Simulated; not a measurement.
# Collinear magnetic orders of EuSi2Rh2, part 2 of 2

Wanted: the moments of EuSi2Rh2 and the energy of each order that was tried.

Plane-wave spin-polarised DFT; first run at PBE with U = 6 eV on Eu f; each input names its own settings.

So far, largest site moment (μB): step 2 (order 1, typed as ferro +) 6.88; step 3 (run 2 (antiferro q=(0,0,1/2) +−)) 6.87.

In doubt: couplings from runs with rigid moments are approximate, which bears on exchange couplings and what follows from them.

### 4. Start 3: antiferro q=(0,1/2,0) +− (continued)

Level of this step: PBE with U = 6 eV on Eu f; plane-wave spin-polarised DFT, collinear, PAW, self-consistent single point; PAW set soft_1.

Site moment by atom:

| atom | site moment (μB) |
| --- | --- |
| Eu1 | 6.87 |
| Eu2 | -6.87 |
| Si3 | 0.00 |
| Si4 | 0.00 |
| Si5 | 0.00 |
| Si6 | 0.00 |
| Rh7 | -0.01 |
| Rh8 | 0.01 |
| Rh9 | 0.01 |
| Rh10 | -0.01 |

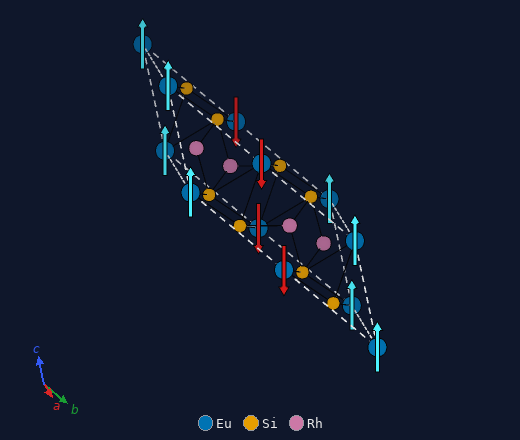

Site moment as arrows, the longest 6.87 μB. Up and down stand for the sign. Arrows give size and sign along the axis of quantisation, drawn up and down the page. The two directions have two colours. Bonds to atoms that aren't drawn are left out. Some periodic images of atoms are drawn too.

The run ends antiferromagnetic, with moments up to 6.87 μB, 1.02 meV an atom above the first run in free energy.

### 5. Order 4, typed as antiferro q=(1/2,1/2,1/2) +−

The cell is doubled to 10 atoms to hold this order.

This run holds the same structure in another cell (a 5.882 → 11.764 Å, b 11.764 → 10.237 Å, c 5.882 → 4.097 Å, α 139.2 → 90.0°, β 139.2 → 69.6°, γ 59.0 → 29.5°).

Input file input.yaml:

```yaml
crystal:
  lattice:
    - [-4.0974873714, 4.0974873714, 10.2374360504]
    - [0.0, 0.0, 10.2374360504]
    - [0.0, 4.0974873714, 0.0]
  atoms:
    - { symbol: Eu, position: [0.0, 0.0, 0.0], spin: 7.0 }
    - { symbol: Eu, position: [0.5, 0.0, 0.0], spin: -7.0 }
    - { symbol: Si, position: [0.0, 0.62977701, 0.0] }
    - { symbol: Si, position: [0.5, 0.62977701, 0.0] }
    - { symbol: Si, position: [0.0, 0.37022299, 0.0] }
    - { symbol: Si, position: [0.5, 0.37022299, 0.0] }
    - { symbol: Rh, position: [0.0, 0.25, 0.5] }
    - { symbol: Rh, position: [0.5, 0.25, 0.5] }
    - { symbol: Rh, position: [0.5, 0.75, 0.5] }
    - { symbol: Rh, position: [0.0, 0.75, 0.5] }
magnetization:
  spin_polarized: true
kpoints:
  mp_grid: { grid: [5, 10, 10] }
hamiltonian:
  xc: pbe
  hubbard:
    sites: [{ species: Eu, l: f, u_eff: 6.0 }]
    projectors: ortho-atomic
  pseudopotentials: { kind: paw, paw: { folder: soft_1 } }
scf:
  occupations: { method: fermi_dirac, width: 0.05 }
  lower_state_search: "off"
checkpoint:
  write: ground.run
  compress: false
  write_wavefunctions: false
  write_every: 100000
```

Run with:

```sh
> dft run input.yaml --threads 4 --pin off --max-ram 8192MiB --backend cpu --events-out ev --progress --plain --runs-dir out
```

Numbers of over 12 decimals in the logs are rounded to 6 here.

What it wrote:

```text
[...]
Crystal: 10 atoms, lattice volume = 171.880 Å³
Basis set: ecut = 420 eV, 3347 PW (Γ), FFT grids on a1−a2−a3, a2, a3
Bands: 80, of which v1, the nominal top of the filled ones, is band 59 counted from 1 (58 counted from 0)
Symmetry: 16 space group operations
[...]
k-points: 63 of 500
[...]
Starting moments: Σ|m| = 14 μB on 2 of 10 sites
[...]
Free energy (F): -45697.729000 eV
[...]
Internal energy: -45697.700985 eV  (E = F + TS)
E sigma→0 (E₀):  -45697.714992 eV
Entropy (-TS):   -0.028015 eV (-2.802 meV/atom)
Fermi energy:    14.936576 eV
[...]
Occupation matrices written to <dir>
[key lines of the parts left out:]
SCF converged after 16 iterations
Magnetization: 0.0000 μB (59.0000 up, 59.0000 down)
```

Run time: 35 s. Hardware: 4 threads of Arm Neoverse V1, shared host; peak memory 1.6 GiB; 2.3 min of CPU time.

The run ends antiferromagnetic, with moments up to 6.87 μB, 0.350 meV an atom above the first run in free energy.

### 6. Ranking

Lowest of the starts tried; no proof of the ground state. Ranking, by row:

```
                 typed order        final state  order kept  energy over the lowest (meV an atom)  energy (meV a magnetic atom)  largest moment (μB)  net moment (μB a cell)  atoms
                     ferro +      ferromagnetic         yes                                     0                             0                6.877                   7.082      5
    antiferro q=(0,0,1/2) +-  antiferromagnetic         yes                                 0.279                         1.393                6.869                       0     10
antiferro q=(1/2,1/2,1/2) +-  antiferromagnetic         yes                                  0.35                         1.749                6.866                       0     10
    antiferro q=(0,1/2,0) +-  antiferromagnetic         yes                                 1.017                         5.087                6.868                       0     10
```

### 7. Against a Heisenberg model

Couplings from a run on the lowest state (rigid moments), the nearest shells, then any above a tenth of the largest J:

| pair | distance (Å) | mean J (meV) | range within the shell (meV) |
| --- | --- | --- | --- |
| Eu–Eu | 4.10 | 0.233 | 0 |
| Eu–Eu | 5.79 | 0.329 | 0 |
| Eu–Eu | 5.88 | 0.0843 | 0 |
| Eu–Eu | 8.19 | -0.0255 | 0 |
| Eu–Eu | 8.26 | -0.0609 | 0 |
| Eu–Eu | 9.16 | 0.0191 | 0 |
| Eu–Eu | 10.09 | -0.00893 | 0 |
| Eu–Eu | 10.24 | 0.0701 | 0 |

With E = −Σ J e·e over ordered pairs, summed pair by pair out to 11.63 Å, the orders cost (meV a magnetic atom):

```csv
typed order,self-consistent,from the couplings
ferro +,0.0,0.0
"antiferro q=(0,0,1/2) +-",1.4,2.6
"antiferro q=(1/2,1/2,1/2) +-",1.7,0.2
"antiferro q=(0,1/2,0) +-",5.1,4.2
```

### 8. Summary of results

```yaml
lowest_state_found: ferromagnetic (typed ferro +)
largest_site_moment_in_that_state: 6.88 μB
net_moment_a_cell_in_that_state: 7.08 μB
next_state: antiferromagnetic, 1.39 meV a magnetic atom higher
```

What this shows: Of the runs that finished, the ferromagnetic state from the start «ferro +» lies lowest, with moments up to 6.88 μB, 1.4 meV a magnetic atom below the next, an antiferromagnetic state. The two lowest states lie so close that the mesh, the functional or spin–orbit coupling could swap them. The moments on Eu change by no more than 1 % between the orders, so they keep their size. The couplings rank the orders otherwise than the self-consistent runs; why was not tested. These are free energies at a smearing of 0.05 eV; extrapolated to zero width the step to the next state is 1.64 meV a magnetic atom.

**Limits.** Only free energies at a smearing of 0.05 eV are compared; with states at the Fermi level the differences shift at zero width. Only 4 distinct end states were reached, which is no proof of the ground state: further patterns and wavevectors are not in the ranking. The cell is a computed entry of a database, at its computed volume; whether it is the phase that this substance takes at low temperature was not checked, so the results belong to this structure alone. The program's own search for lower states was off in the run that this rests on. The 4f shell is half filled, so it carries no orbital moment to first order.

[Logs and program files are shortened in this print: banners, set-up blocks, solver, clock and traceback lines can be left out without a mark of their own.]

[Logs are printed without paths, hosts, clocks, repeated set-up lines and the standing remarks that a program may print on its own settings, such as how far it seeks lower states.]

[Hosts, paths, dates, database ids (printed as entryN), source tags and the programs' standing remarks are cut or masked in the printed files.]

[Where a cell is said to come from a database of computed structures, the database is the Materials Project.]
